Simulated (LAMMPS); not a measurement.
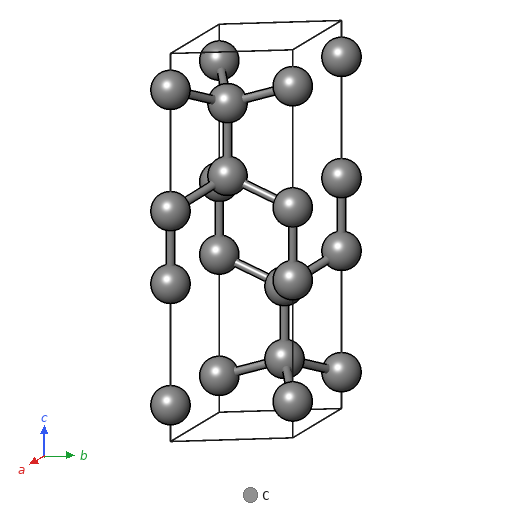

System: C, space group P6_3/mmc (No. 194). The picture shows the conventional cell.

Starting cell:
```
CELL_PARAMETERS angstrom
2.52210 0.00000 0.00000
-1.26105 2.18420 0.00000
0.00000 0.00000 8.23710
ATOMIC_POSITIONS crystal
C 0.66667 0.33333 0.84375
C 0.33333 0.66667 0.34375
C 0.66667 0.33333 0.65625
C 0.33333 0.66667 0.15625
C 0.00000 0.00000 0.90625
C 0.00000 0.00000 0.40625
C 0.00000 0.00000 0.59375
C 0.00000 0.00000 0.09375
```

Calculation (LAMMPS 22 Jul 2025 update 4): interatomic potential or force field; energies at scaled volumes of the given cell, shape and fractions fixed unless a setting frees them, counted from the fit's minimum, third-order Birch-Murnaghan fit.

| setting | value |
| --- | --- |
| method | REBO |
| potentials | CH.rebo |

What does the calculation give for the energy and pressure against volume? The volume takes the values 5.3317, 5.4452, 5.5586, 5.6720, 5.7855, 5.8989, 6.0124 Å³/atom.

A third-order Birch–Murnaghan fit gives V0 = 5.67 Å³/atom, B0 = 442 GPa and B′ = 4.7. The energy is 30.71 meV/atom at volume 5.3317 Å³/atom and 25.96 meV/atom at 6.0124 Å³/atom; the lowest computed point is at volume 5.6720 Å³/atom (0.01 meV/atom). The pressure falls from 31.10 GPa at volume 5.3317 Å³/atom to −22.76 GPa at 6.0124 Å³/atom, and changes sign near 5.67 Å³/atom.

```
volume (Å³/atom)  energy (meV/atom)  pressure (GPa)
          5.3317              30.71           31.10
          5.4452              12.92           19.38
          5.5586               2.96            8.93
          5.6720               0.01           -0.40
          5.7855               3.29           -8.72
          5.8989              12.14          -16.14
          6.0124              25.96          -22.76
```

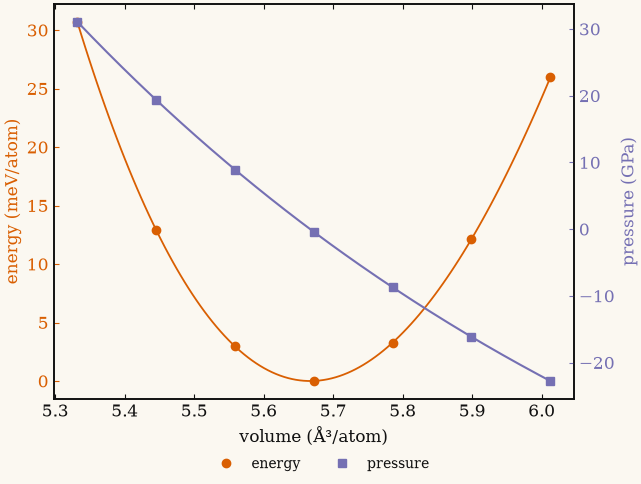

Caveats: shape and atomic fractions are frozen while scaling, which makes layered, chain and framework solids too stiff.

The LAMMPS run behind this took 0.12 s on one thread of AMD EPYC 9R45 (Zen 5). The command was `lmp -in in.lammps -log none -nocite`. The host was shared with other jobs, which can slow a run.
